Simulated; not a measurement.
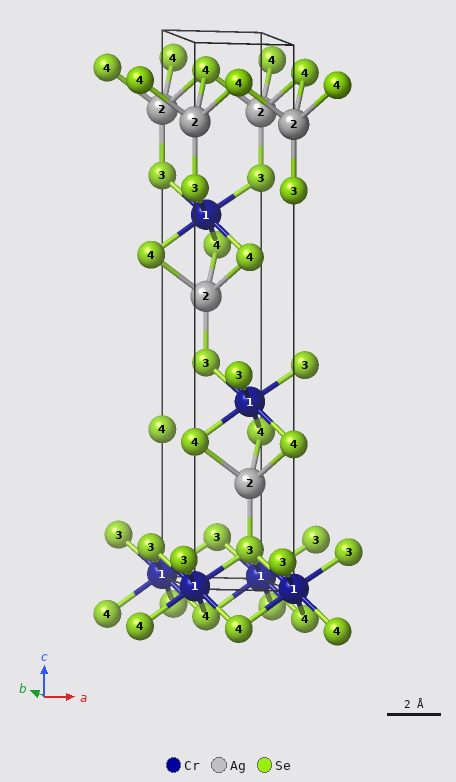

Figure 1. The structure as given in the input (ball-and-stick view of the cell 3 times as large as that of the calculation, set on its symmetry axes, seen slightly off an axis; bonded neighbours outside the cell are drawn too; atoms are numbered from 1 in the order of the input). Near neighbours in the crystal (not all of them lie inside the picture): Cr has 6 Se at 2.58 to 2.65 Å; Ag has 4 Se at 2.55 to 2.79 Å; Se has 1 Ag at 2.55 Å and 3 Cr at 2.58 Å; Se has 3 Ag at 2.79 Å and 3 Cr at 2.65 Å.

Run report: CrAgSe2, geometry relaxation (part 1 of 2)

System: CrAgSe2 (R3m, 4 atoms in the cell).
Method: DFT PBE+U, scalar-relativistic, plane waves, PAW, Ueff = 3.7 eV on Cr d, spin-polarised.

The structure derives from an entry of the Crystallography Open Database. Figures and captions count atoms from 1; the log counts them from 0 in places.

**The input**
```yaml
crystal:
  lattice:
    - [1.9192970954, 1.1081066947, 7.0089144761]
    - [-1.9192970954, 1.1081066947, 7.0089144761]
    - [0.0, -2.2162133894, 7.0089144761]
  atoms:
    - { symbol: Cr, position: [-0.0046803465, -0.0046803465, -0.0046803465], spin: 3.66 }
    - { symbol: Ag, position: [0.144867076, 0.144867076, 0.144867076] }
    - { symbol: Se, position: [0.266049558, 0.266049558, 0.266049558] }
    - { symbol: Se, position: [0.7307637126, 0.7307637126, 0.7307637126] }
basis:
  ecutwfc: 420
  ecutrho_ratio: 4
kpoints:
  mp_grid: { grid: [8, 8, 8] }
hamiltonian:
  xc: pbe
  hubbard:
    sites:
      - { species: Cr, l: d, u_eff: 3.7, starting_ns: start.occupation_matrices }
    ns_hold: { iters: 6 }
scf:
  occupations: { method: gaussian, width: 0.05 }
  lower_state_search: "off"
output:
  forces: true
  stress: true
  eigenvalues: true
  populations: true
magnetization:
  spin_polarized: true
relax:
  f_tol: 0.01
  max_steps: 40
  cell: { stress_tol: 0.1, fix: [volume] }
```

Hardware: 8 threads of Intel Xeon (Granite Rapids), 32 GiB of memory available, shared host.

Launch command:
```bash
dft run input.yaml --threads 8 --pin off --max-ram 22528MiB --backend cpu --events-out ev --progress --plain --runs-dir out
```

**Output**
```
basis.fft_grid_basis auto: the FFT boxes are laid along the combinations [[1, 0, -1], [0, 1, -1], [0, 0, 1]] of the cell's own vectors, 3.839, 3.839 and 7.351 Å long. The dense box has 27×27×50 points. Along the cell's own vectors, as sized, it would have 50×50×50, 3.43 times as many. Of the 6 symmetry operations that the crystal satisfies within crystal.symmetry.tolerance (time reversal apart; of a slab, those that keep its plane) the dense box along the cell's own vectors carries 6, and the one as laid loses 4 of those. basis.fft_grid_basis: typed keeps the cell's own vectors: state it where this run's energies or levels are differenced outside the engine with another run's, or held beside a run that keeps those vectors.
Cr: projections on atomic orbitals take those of the free atom [Ne] 3s2 3p6 3d5 4s1, of charge +0.00 (hamiltonian.pseudopotentials.projection_atoms); the dataset's partial waves leave at most 7.0e-7 of an orbital's norm unspanned inside its sphere
Ag: projections on atomic orbitals take those of the free atom [Ar 3d10] 4s2 4p6 4d10 5s1, of charge +0.00 (hamiltonian.pseudopotentials.projection_atoms); the dataset's partial waves leave at most 1.2e-5 of an orbital's norm unspanned inside its sphere
Se: projections on atomic orbitals take those of the free atom [Ar] 3d10 4s2 4p4, of charge +0.00 (hamiltonian.pseudopotentials.projection_atoms); the dataset's partial waves leave at most 2.3e-6 of an orbital's norm unspanned inside its sphere
hamiltonian.hubbard.sites[].starting_ns: atoms 0 take their starting occupation matrices from start.occupation_matrices, whose run converged (SHA-256 )
Engine: dft, x86_64-unknown-linux-gnu
Pseudopotentials: kind: paw
Pseudopotential: Cr, paw, valence charge 14, recommended cutoff 420 eV (normal), Cr.paw
Pseudopotential: Ag, paw, valence charge 19, recommended cutoff 420 eV (normal), Ag.paw
Pseudopotential: Se, paw, valence charge 16, recommended cutoff 420 eV (normal), Se.paw
Functional definition: PBE
  parameter kappa = 0.804
  parameter beta = 0.06672455060314922
  exchange = pbe_x(kappa = kappa, mu = beta*pi^2/3)
  correlation = pbe_c(beta = beta)
Crystal: 4 atoms, lattice volume = 89.439 Å³
Basis set: ecut = 420 eV, 1733 PW (Γ), FFT grids on a1−a3, a2−a3, a3, exchange–correlation on 54×54×100 points (8 copies of the dense FFT grid, shifted against one another)
Bands: 42, of which v1, the nominal top of the filled ones, is band 33 counted from 1 (32 counted from 0)
Symmetry: 6 space group operations
Space group: R3m (ITA 160), of the structure as read, at distance tolerance 4.5e-5 Å
Magnetic group: BNS 160.65 (UNI 1295), of the structure as read, at distance tolerance 4.5e-5 Å
k-points: 65 of 512 (time reversal used)
Non-local potential: Cr, projectors of the file, l = 0: 3, l = 1: 2, l = 2: 3, l = 3: 1
Non-local potential: Ag, projectors of the file, l = 0: 3, l = 1: 2, l = 2: 2, l = 3: 1
Non-local potential: Se, projectors of the file, l = 0: 2, l = 1: 2, l = 2: 3, l = 3: 1
PAW form: soft (Blöchl's): semilocal exchange-correlation on the pseudo side does not see the compensation charge
PAW one-centre angular grid: Cr, 590 points (default); XC on 64 Gauss nodes
PAW one-centre angular grid: Ag, 590 points (default); XC on 64 Gauss nodes
PAW one-centre angular grid: Se, 590 points (default); XC on 64 Gauss nodes
Initial density: superposition of atomic densities (chi_scale 0.1, normalization cell, long waves kept (reshape's long-wave potential 0.11 eV rms))
Starting moments: Σ|m| = 3.66 μB on 1 of 4 sites
Initial wavefunctions: pseudopotential atomic-orbital guess
Functional: x = pbe(κ = 0.804, μ = 0.2195149727645171), c = pbe(β = 0.06672455060314922)
SCF iter   1: F=—  HF=-21906.283042 eV  |F-HF|=—  |Δ(HF+E_count)|=         —  Δρ=3.88e-2 (↑3.88e-2 ↓3.34e-2)  dr2=8.56e0  dr2_m=1.97e-1  M=3.265 μB ∫|m|=4.616 μB  β_m=1.00  ethr=3.10e-3  ⟨swp⟩=5.5  Hψ=18564  notcnv=0  defer=17
preconditioner: auto → Kerker (q_TF=auto, 2.587 Å⁻¹)  [metal: Δε(μ)=0.012 eV  Ē_g=9.113 eV  σ=0.050 eV  W_gap=0.13  n_scr=28 (ndim 8)  ℏωp=21.1 eV  f_vac=0.068  D(μ)=1.71/eV (n_scr^D=4)]
spin=Collinear: Kerker preconditioning applied to the charge; magnetization (m = ρ↑ − ρ↓) channel mixes plain (no charge-response kernel on spin).
SCF iter   2: F=—  HF=-21906.063291 eV  |F-HF|=—  |Δ(HF+E_count)|=   2.20e-1  Δρ=1.87e-2 (↑1.87e-2 ↓1.28e-2)  dr2=1.43e0  dr2_m=7.60e-2  M=3.000 μB ∫|m|=4.550 μB  β_m=0.30  ethr=3.10e-3  ⟨swp⟩=2.1  Hψ=9383  notcnv=0  defer=441
SCF iter   3: F=—  HF=-21906.005145 eV  |F-HF|=—  |Δ(HF+E_count)|=   5.81e-2  Δρ=1.35e-2 (↑1.35e-2 ↓9.77e-3)  dr2=9.58e-1  dr2_m=3.90e-2  M=3.000 μB ∫|m|=4.544 μB  β_m=0.30  ethr=2.20e-3  ⟨swp⟩=2.0  Hψ=6000  notcnv=0  defer=441
SCF iter   4: F=—  HF=-21905.858789 eV  |F-HF|=—  |Δ(HF+E_count)|=   1.46e-1  Δρ=5.88e-3 (↑4.91e-3 ↓5.88e-3)  dr2=6.93e-2  dr2_m=1.70e-2  M=3.000 μB ∫|m|=4.495 μB  β_m=0.30  ethr=1.47e-3  ⟨swp⟩=2.6  Hψ=7688  notcnv=0  defer=441
SCF iter   5: F=—  HF=-21905.863072 eV  |F-HF|=—  |Δ(HF+E_count)|=   4.28e-3  Δρ=5.53e-3 (↑5.53e-3 ↓4.34e-3)  dr2=4.69e-2  dr2_m=1.46e-2  M=3.000 μB ∫|m|=4.465 μB  β_m=0.30  ethr=1.07e-4  ⟨swp⟩=2.1  Hψ=7604  notcnv=0  defer=443
SCF iter   6: F=—  HF=-21905.871347 eV  |F-HF|=—  |Δ(HF+E_count)|=   8.28e-3  Δρ=3.86e-3 (↑2.43e-3 ↓3.86e-3)  dr2=2.68e-2  dr2_m=4.16e-3  M=3.000 μB ∫|m|=4.509 μB  β_m=1.00  ethr=7.21e-5  ⟨swp⟩=2.4  Hψ=9974  notcnv=0  defer=443
SCF iter   7: F=—  HF=-21905.876572 eV  |F-HF|=—  |Δ(HF+E_count)|=   5.22e-3  Δρ=1.40e-3 (↑1.22e-3 ↓1.40e-3)  dr2=8.63e-3  dr2_m=1.52e-4  M=3.000 μB ∫|m|=4.511 μB  β_m=1.00  ethr=4.12e-5  ⟨swp⟩=1.5  Hψ=6032  notcnv=0  defer=443
Mixer restart at iter 7: flushing history
SCF iter   8: F=—  HF=-21905.874446 eV  |F-HF|=—  |Δ(HF+E_count)|=         —  Δρ=5.41e-4 (↑5.08e-4 ↓5.41e-4)  dr2=1.01e-3  dr2_m=2.20e-5  M=3.000 μB ∫|m|=4.505 μB  β_m=1.00  ethr=1.33e-5  ⟨swp⟩=2.0  Hψ=8079  notcnv=0  defer=443
SCF iter   9: F=—  HF=-21905.874928 eV  |F-HF|=—  |Δ(HF+E_count)|=   4.82e-4  Δρ=5.64e-4 (↑5.64e-4 ↓3.33e-4)  dr2=4.08e-4  dr2_m=5.86e-5  M=3.000 μB ∫|m|=4.495 μB  β_m=0.30  ethr=1.56e-6  ⟨swp⟩=1.8  Hψ=5727  notcnv=0  defer=443
SCF iter  10: F=—  HF=-21905.875295 eV  |F-HF|=—  |Δ(HF+E_count)|=   3.67e-4  Δρ=5.47e-4 (↑5.47e-4 ↓2.66e-4)  dr2=3.47e-4  dr2_m=6.65e-5  M=3.000 μB ∫|m|=4.490 μB  β_m=0.30  ethr=6.27e-7  ⟨swp⟩=1.5  Hψ=5232  notcnv=0  defer=443
SCF iter  11: F=—  HF=-21905.875788 eV  |F-HF|=—  |Δ(HF+E_count)|=   4.93e-4  Δρ=3.15e-4 (↑2.19e-4 ↓3.15e-4)  dr2=2.52e-4  dr2_m=3.74e-6  M=3.000 μB ∫|m|=4.492 μB  β_m=0.30  ethr=5.34e-7  ⟨swp⟩=2.0  Hψ=9669  notcnv=0  defer=443
SCF iter  12: F=—  HF=-21905.875822 eV  |F-HF|=—  |Δ(HF+E_count)|=   3.44e-5  Δρ=2.82e-4 (↑2.82e-4 ↓2.02e-4)  dr2=6.01e-5  dr2_m=4.17e-5  M=3.000 μB ∫|m|=4.485 μB  β_m=0.30  ethr=3.88e-7  ⟨swp⟩=1.5  Hψ=6236  notcnv=0  defer=443
SCF iter  13: F=—  HF=-21905.875900 eV  |F-HF|=—  |Δ(HF+E_count)|=   7.70e-5  Δρ=2.00e-4 (↑1.78e-4 ↓2.00e-4)  dr2=1.30e-5  dr2_m=2.68e-5  M=3.000 μB ∫|m|=4.484 μB  β_m=0.30  ethr=9.25e-8  ⟨swp⟩=2.0  Hψ=9074  notcnv=0  defer=443
SCF iter  14: F=—  HF=-21905.875955 eV  |F-HF|=—  |Δ(HF+E_count)|=   5.57e-5  Δρ=2.18e-4 (↑5.74e-5 ↓2.18e-4)  dr2=8.51e-5  dr2_m=7.26e-6  M=3.000 μB ∫|m|=4.484 μB  β_m=0.30  ethr=2.00e-8  ⟨swp⟩=2.0  Hψ=9146  notcnv=0  defer=443
SCF iter  15: F=—  HF=-21905.875964 eV  |F-HF|=—  |Δ(HF+E_count)|=   8.54e-6  Δρ=1.55e-4 (↑1.27e-4 ↓1.55e-4)  dr2=5.84e-6  dr2_m=1.60e-5  M=3.000 μB ∫|m|=4.481 μB  β_m=0.30  ethr=2.00e-8  ⟨swp⟩=1.5  Hψ=6290  notcnv=0  defer=443
Mixer restart at iter 15: flushing history
spin-set hold released at iteration 15 (site moments' squared step at or under half its running peak, from the soft ceiling on): the magnetisation degrees of freedom join the quasi-Newton model from the next iteration; the mixer history was flushed
SCF iter  16: F=—  HF=-21905.875979 eV  |F-HF|=—  |Δ(HF+E_count)|=   1.57e-5  Δρ=1.70e-4 (↑1.70e-4 ↓1.22e-4)  dr2=2.68e-6  dr2_m=1.73e-5  M=3.000 μB ∫|m|=4.479 μB  β_m=0.65  ethr=8.99e-9  ⟨swp⟩=1.6  Hψ=5317  notcnv=0  defer=443
SCF iter  17: F=—  HF=-21905.876013 eV  |F-HF|=—  |Δ(HF+E_count)|=   3.39e-5  Δρ=7.65e-5 (↑6.18e-5 ↓7.65e-5)  dr2=8.37e-7  dr2_m=3.56e-6  M=3.000 μB ∫|m|=4.475 μB  β_m=0.79  ethr=4.13e-9  ⟨swp⟩=2.1  Hψ=9128  notcnv=0  defer=443
SCF iter  18: F=—  HF=-21905.876025 eV  |F-HF|=—  |Δ(HF+E_count)|=   1.14e-5  Δρ=1.02e-4 (↑1.02e-4 ↓1.46e-5)  dr2=1.02e-5  dr2_m=2.62e-6  M=3.000 μB ∫|m|=4.470 μB  β_m=0.86  ethr=1.29e-9  ⟨swp⟩=2.0  Hψ=9165  notcnv=0  defer=443
SCF iter  19: F=—  HF=-21905.876025 eV  |F-HF|=—  |Δ(HF+E_count)|=   7.63e-7  Δρ=1.97e-5 (↑1.97e-5 ↓1.12e-5)  dr2=7.90e-7  dr2_m=2.86e-8  M=3.000 μB ∫|m|=4.469 μB  β_m=0.93  ethr=1.29e-9  ⟨swp⟩=2.1  Hψ=9135  notcnv=0  defer=443
SCF iter  20: F=-21905.876025 eV  HF=-21905.876025 eV  |F-HF|=1.10e-7  |Δ(HF+E_count)|=   1.34e-8  Δρ=5.41e-6 (↑5.41e-6 ↓4.27e-6)  dr2=9.75e-8  dr2_m=1.53e-9  M=3.000 μB ∫|m|=4.469 μB  ethr=1.54e-10  ⟨swp⟩=8.2  Hψ=24969  notcnv=0
SCF 1 converged in 20 iterations: F = -21905.876025 eV  dr2 = 9.75e-8
  greatest PAW one-centre occupation: 1.000 electrons in one spin orbital (limit 2), on the Ag atom at site 1 (counted from 0), in its partial waves of l = 0
relax step   1: F+E_penalty+E_count = -21905.87602531 eV  Δ(F+E_penalty+E_count) = +0.000e0 eV  max|allowed force component| = 2.895e-3 eV/Å  Δτ_max = 0.0000 Å  P = +0.000 GPa  Ω = 89.439 Å³  fix = [volume]  reactions: volume +0.000 GPa  (20 SCF iters, dr2 threshold 1.00e-7 eV, accepted)
Initial density: handed on by an earlier stage of this run
Starting moments: Σ|m| = 3.66 μB on 1 of 4 sites; this step starts from the density that it was given
Initial wavefunctions: pseudopotential atomic-orbital guess (no wavefunctions were taken with the density)
iter 1 solved again at ethr=7.56e-8 eV; its pass at ethr=3.10e-3 eV (dr2=4.92e-5 eV) is discarded
```

Timing: the PBE+U fixed-volume relaxation behind this (4 atoms in its input) needed 11 s on 8 threads of Intel Xeon 6975P-C (Granite Rapids). The machine was shared, and the program was a development build.
